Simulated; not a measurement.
## Ti: single-point calculation

Ti (P6₃/mmc, 8 atoms in the cell), computed with DFT PBE, scalar-relativistic, plane waves, PAW, no spin polarisation.

The structure derives from a Materials Project entry. It belongs to a series of runs on one base structure; here: band edges of the strained film's bulk. Figures and captions count atoms from 1; the log counts them from 0 in places.

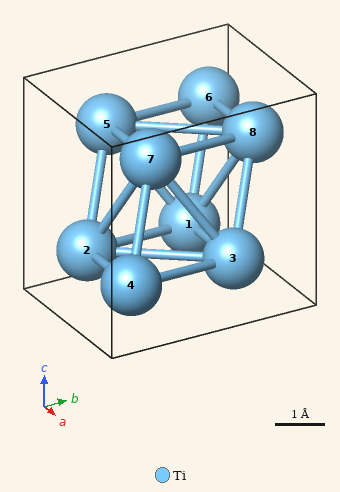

*The structure as given in the input (ball-and-stick view of the cell of the calculation, seen slightly off an axis; atoms are numbered from 1 in the order of the input). An atom can appear more than once, as a periodic image.*

Near neighbours in the periodic cell (some may lie outside the picture): Ti has 12 Ti at 2.86 to 3.08 Å.

## Summary

```csv
quantity,value
outcome,converged
space group (tolerance 0.01 Å),P6₃/mmc (194)
electrons treated,96
free energy,−19996.9885 eV
Fermi energy,12.531 eV
gap on the k-point mesh,none (metallic)
pressure,−5.27 GPa
largest force (length of the vector),under 0.001 eV/Å
hardware,"8 threads of Intel Xeon @ 2.50GHz (Skylake/Cascade Lake), 32 GiB of memory available, shared host"
wall time,3.5 s (CPU time 24 s)
peak memory,0.9 GiB
```

## Input
```yaml
crystal:
  lattice:
    - [6.1603215152, 0.0, 0.0]
    - [-3.0801607576, 5.3349949276, 0.0]
    - [0.0, 0.0, 4.4744819646]
  atoms:
    - { symbol: Ti, position: [0.3333333333, 0.6666666667, 0.25] }
    - { symbol: Ti, position: [0.3333333333, 0.1666666667, 0.25] }
    - { symbol: Ti, position: [0.8333333333, 0.6666666667, 0.25] }
    - { symbol: Ti, position: [0.8333333333, 0.1666666667, 0.25] }
    - { symbol: Ti, position: [0.1666666667, 0.3333333333, 0.75] }
    - { symbol: Ti, position: [0.1666666667, 0.8333333333, 0.75] }
    - { symbol: Ti, position: [0.6666666667, 0.3333333333, 0.75] }
    - { symbol: Ti, position: [0.6666666667, 0.8333333333, 0.75] }
basis:
  ecutwfc: 420
kpoints:
  mp_grid: { grid: [6, 6, 8] }
hamiltonian:
  xc: pbe
scf:
  occupations: { method: gaussian, width: 0.1 }
output:
  forces: true
  stress: true
  eigenvalues: true
  write_density: true
  write_potential: true
  elf: true
  volumetric_format: npy
```

Launched with:
```bash
dft run input.yaml --threads 8 --pin off --max-ram 28672MiB --backend cpu --events-out ev --progress --plain --runs-dir out
```

## What the program printed
```
Engine: dft, x86_64-unknown-linux-gnu
Pseudopotentials: kind: paw
Pseudopotential: Ti, paw, valence charge 12, recommended cutoff 420 eV (normal), Ti.paw
Functional definition: PBE
  parameter kappa = 0.804
  parameter beta = 0.06672455060314922
  exchange = pbe_x(kappa = kappa, mu = beta*pi^2/3)
  correlation = pbe_c(beta = beta)
Crystal: 8 atoms, lattice volume = 147.055 Å³
Basis set: ecut = 420 eV, 2889 PW (Γ), exchange–correlation on 90×90×60 points (8 copies of the dense FFT grid, shifted against one another)
Bands: 58, of which v1, the nominal top of the filled ones, is band 48 counted from 1 (47 counted from 0)
Symmetry: 96 space group operations
Space group: P63/mmc (ITA 194), of the structure as read, at distance tolerance 5.3e-5 Å
k-points: 35 of 288
Non-local potential: Ti, projectors of the file, l = 0: 3, l = 1: 2, l = 2: 3, l = 3: 1
PAW form: soft (Blöchl's): semilocal exchange-correlation on the pseudo side does not see the compensation charge
PAW one-centre angular grid: Ti, 590 points (default); XC on 64 Gauss nodes
Initial density: superposition of atomic densities (neutral atoms: chi_scale 0, normalization atom), corrected by the library's trained network
Initial wavefunctions: pseudopotential atomic-orbital guess
Functional: x = pbe(κ = 0.804, μ = 0.2195149727645171), c = pbe(β = 0.06672455060314922)
SCF iter   1: F=—  HF=-19997.001183 eV  |F-HF|=—  |Δ(HF+E_count)|=         —  Δρ=6.37e-3  dr2=3.55e-2  ethr=1.77e-3  ⟨swp⟩=5.9  Hψ=7793  notcnv=0
preconditioner: auto → Kerker (q_TF=auto, 2.541 Å⁻¹)  [metal: Δε(μ)=0.016 eV  Ē_g=2.295 eV  σ=0.100 eV  W_gap=0.09  n_scr=44 (ndim 8)  ℏωp=17.3 eV  f_vac=0.000  D(μ)=9.67/eV (n_scr^D=106)]
SCF iter   2: F=—  HF=-19996.990716 eV  |F-HF|=—  |Δ(HF+E_count)|=   1.05e-2  Δρ=3.20e-3  dr2=1.11e-2  ethr=3.70e-5  ⟨swp⟩=2.2  Hψ=3081  notcnv=0
SCF iter   3: F=—  HF=-19996.988807 eV  |F-HF|=—  |Δ(HF+E_count)|=   1.91e-3  Δρ=5.76e-4  dr2=3.03e-4  ethr=1.16e-5  ⟨swp⟩=2.7  Hψ=3447  notcnv=0
SCF iter   4: F=—  HF=-19996.988824 eV  |F-HF|=—  |Δ(HF+E_count)|=   1.68e-5  Δρ=2.20e-4  dr2=8.73e-5  ethr=3.15e-7  ⟨swp⟩=2.0  Hψ=3386  notcnv=0
SCF iter   5: F=—  HF=-19996.988469 eV  |F-HF|=—  |Δ(HF+E_count)|=   3.54e-4  Δρ=4.82e-5  dr2=4.13e-6  ethr=9.09e-8  ⟨swp⟩=2.4  Hψ=3050  notcnv=0
SCF iter   6: F=—  HF=-19996.988468 eV  |F-HF|=—  |Δ(HF+E_count)|=   7.21e-7  Δρ=1.26e-5  dr2=1.37e-7  ethr=4.30e-9  ⟨swp⟩=2.0  Hψ=2487  notcnv=0
SCF iter   7: F=-19996.988468 eV  HF=-19996.988468 eV  |F-HF|=1.35e-9  |Δ(HF+E_count)|=   3.71e-8  Δρ=2.17e-6  dr2=6.64e-9  ethr=1.04e-10  ⟨swp⟩=11.1  Hψ=11196  notcnv=0
SCF 1 converged in 7 iterations: F = -19996.988468 eV  dr2 = 6.64e-9
  greatest PAW one-centre occupation: 0.999 electrons in one spin orbital (limit 2), on the Ti atom at site 7 (counted from 0), in its partial waves of l = 0
SCF converged after 7 iterations
Free energy (F): -19996.988468 eV
Harris-Foulkes:  -19996.988468 eV  (|F-HF|=1.35e-9)
Internal energy: -19996.936272 eV  (E = F + TS)
E sigma→0 (E₀):  -19996.962370 eV
Entropy (-TS):   -0.052196 eV (-6.525 meV/atom)
Fermi energy:    12.530866 eV
--- Per-component energies (eV) ---
  E_band       = -1350.306259
  E_kinetic    = 2168.137360
  E_local      = -6778.197020  (includes V_loc(G=0)·N_el)
  E_nonlocal   = 64.332855
  E_hartree    = 2765.328187
  E_xc         = -776.008208
  E_vxc        = -970.435418  (∫ρ·V_xc dr)
  E_paw        = -8379.279664  (= ΣΔE_a)
  E_vpaw       = -1364.797406  (= ΣTr[D̂ρ^β])
  E_aug_tail   = 0.000994  (compensation charges beyond the density's cutoff)
  E_ewald      = -9061.250776
  E_smearing   = -0.052196  (= −TS)
  E_closure    = 0.000000  (closes the sum)
  Σ components = -19996.988468   (vs F -19996.988468, Δ=0.00e0)
--- Forces (eV/Å), atoms counted from 1 ---
  atom   1  Ti    -0.00000000     0.00000000     0.00000000
  atom   2  Ti    -0.00000000     0.00000000     0.00000000
  atom   3  Ti     0.00000000     0.00000000     0.00000000
  atom   4  Ti     0.00000000     0.00000000     0.00000000
  atom   5  Ti    -0.00000000    -0.00000000    -0.00000000
  atom   6  Ti    -0.00000000    -0.00000000    -0.00000000
  atom   7  Ti     0.00000000    -0.00000000    -0.00000000
  atom   8  Ti     0.00000000    -0.00000000    -0.00000000
  max |Σ_I F_I| component: 2.89e-17 eV/Å
--- Stress (GPa, compression-positive) ---
       -7.894414       0.000000       0.000000
        0.000000      -7.894414       0.000000
        0.000000       0.000000      -0.027283
  P = ⅓ Tr σ = -5.2720 GPa (-52.720 kbar)
--- Band table (eV; the first three rows and the last of 35) ---
  k-point 0: bands = ["-44.4268", "-44.3374", "-44.3374", "-44.3374", "-44.2889", "-44.2889", "-44.2889", "-44.2791", "-21.0247", "-20.7753", "-20.7753", "-20.7753", "-20.7542", "-20.7542", "-20.7542", "-20.6379", "-20.6379", "-20.6379", "-20.5877", "-20.5877", "-20.5877", "-20.5294", "-20.5294", "-20.5294", "-20.4794", "-20.4794", "-20.3780", "-20.3780", "-20.3780", "-20.3486", "-20.3486", "-20.3335", "6.4676", "10.0063", "10.1353", "10.1353", "10.1353", "10.4535", "10.4535", "10.4535", "10.9183", "10.9183", "10.9183", "11.5492", "11.5492", "11.5492", "12.6075", "12.6075", "12.6075", "13.1467", "13.1467", "13.3889", "13.3889", "13.3889", "13.6494", "13.6494", "13.7478", "13.7478"]
  k-point 1: bands = ["-44.4213", "-44.3355", "-44.3355", "-44.3355", "-44.2907", "-44.2907", "-44.2907", "-44.2847", "-20.9995", "-20.8414", "-20.8414", "-20.8414", "-20.6897", "-20.6897", "-20.6897", "-20.6741", "-20.6741", "-20.6741", "-20.5798", "-20.5798", "-20.5798", "-20.4909", "-20.4909", "-20.4909", "-20.4744", "-20.4744", "-20.3861", "-20.3861", "-20.3861", "-20.3610", "-20.3536", "-20.3536", "6.6093", "9.9653", "10.0583", "10.0583", "10.0583", "10.4807", "10.4807", "10.4807", "11.1312", "11.1312", "11.1312", "11.4738", "11.4738", "11.4738", "12.6943", "12.6943", "12.6943", "13.0056", "13.0056", "13.5412", "13.5412", "13.5412", "13.6358", "13.6358", "13.6492", "13.7629"]
  k-point 2: bands = ["-44.4054", "-44.3302", "-44.3302", "-44.3302", "-44.3009", "-44.2960", "-44.2960", "-44.2960", "-20.9274", "-20.8918", "-20.8918", "-20.8918", "-20.7722", "-20.7722", "-20.7722", "-20.5835", "-20.5835", "-20.5835", "-20.5574", "-20.5574", "-20.5574", "-20.4603", "-20.4603", "-20.4468", "-20.4468", "-20.4468", "-20.4389", "-20.4091", "-20.4091", "-20.4091", "-20.3678", "-20.3678", "7.0216", "9.7560", "9.9786", "9.9786", "9.9786", "10.4774", "10.4774", "10.4774", "11.4238", "11.4238", "11.4238", "11.5783", "11.5783", "11.5783", "12.8531", "12.8531", "12.9505", "12.9505", "12.9505", "13.0934", "13.3807", "13.3807", "13.5358", "13.6015", "13.6015", "13.6015"]
  k-point 34: bands = ["-44.3282", "-44.3282", "-44.3282", "-44.3282", "-44.3282", "-44.3282", "-44.3080", "-44.3080", "-20.8567", "-20.8567", "-20.7974", "-20.7974", "-20.7974", "-20.7974", "-20.7974", "-20.7974", "-20.6171", "-20.6171", "-20.4919", "-20.4919", "-20.4919", "-20.4919", "-20.4919", "-20.4919", "-20.4242", "-20.4242", "-20.4242", "-20.4242", "-20.4242", "-20.4242", "-20.3967", "-20.3967", "9.8105", "9.8105", "9.8105", "9.8105", "9.8105", "9.8105", "11.2865", "11.2865", "11.5110", "11.5110", "11.9488", "11.9488", "11.9488", "11.9488", "11.9488", "11.9488", "12.2609", "12.2609", "12.8036", "12.8036", "12.8036", "12.8036", "12.8036", "12.8036", "13.6595", "13.6595"]
```

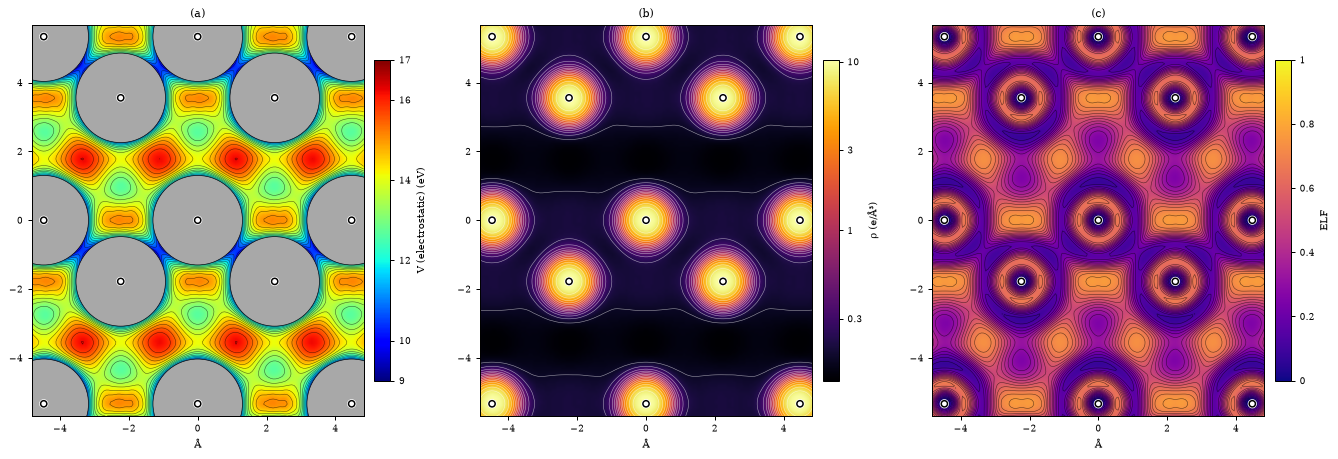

*(a) electrostatic potential energy of an electron; (b) valence charge density (pseudo); (c) ELF on the (110) plane of the calculation cell. Circles mark the nuclei in the plane (Ti). Grey discs, where drawn, cover atomic cores.*

Ti–Ti (2.86 Å): the density is about 0.19 e/Å³ at the midpoint; the ELF is about 0.20 at the midpoint (no localised pair between them). Away from the nuclei the density in this plane falls to 0.13 e/Å³ at its lowest. The strong features right at Ti lie inside the PAW spheres (semicore, d or f shells) and say nothing about bonding. Outside the cores the potential energy rises away from the atoms and is highest about 2.1 Å from the nearest atoms; outside the discs it spans about 6 eV, and its zero is arbitrary. The fields are those of the smooth PAW valence density.

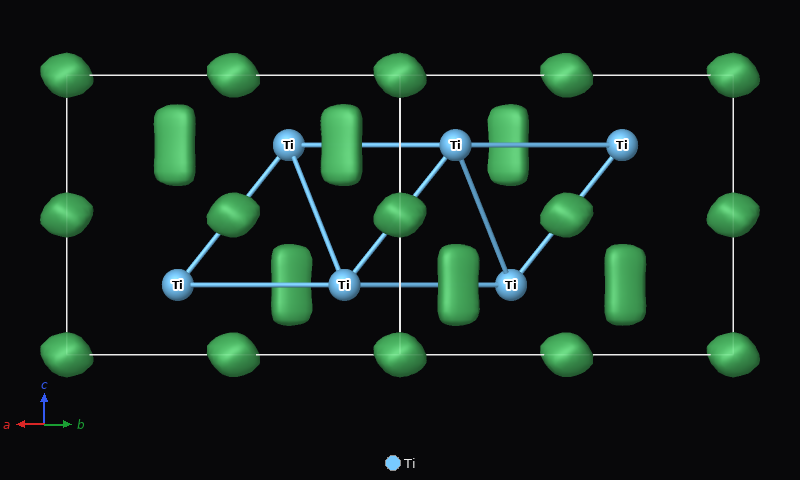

*Isosurface of the electron localisation function at 0.65 (green), seen along [110]. Core shells and regions of very low density are left out. Sticks mark near contacts. The outline is the calculation cell.*

Profiles from the grid: Ti–Ti (2.86 Å): the ELF is about 0.20 at the midpoint; no localised pair between them. Ti–Ti (3.08 Å): the ELF is about 0.30 at the midpoint (no shared electron pair).

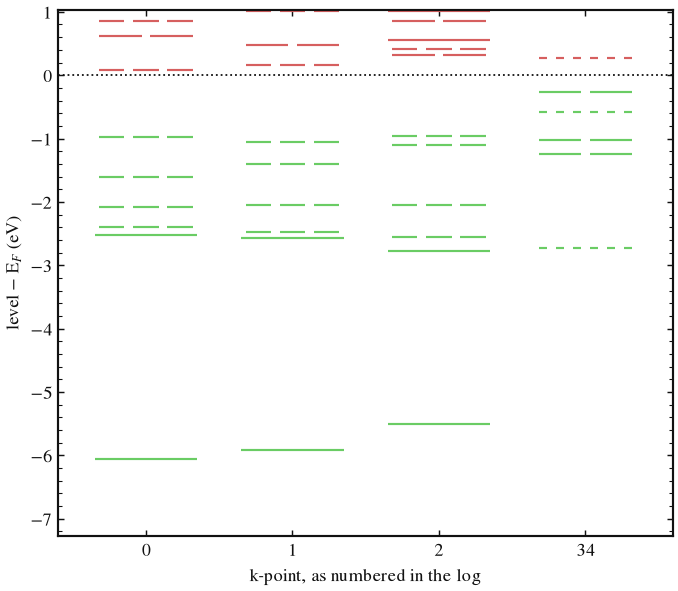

*Kohn–Sham levels near the Fermi level (dotted) at the few k-points that the log prints; levels within 0.02 eV of each other stand side by side.*

The system is metallic on the full mesh.
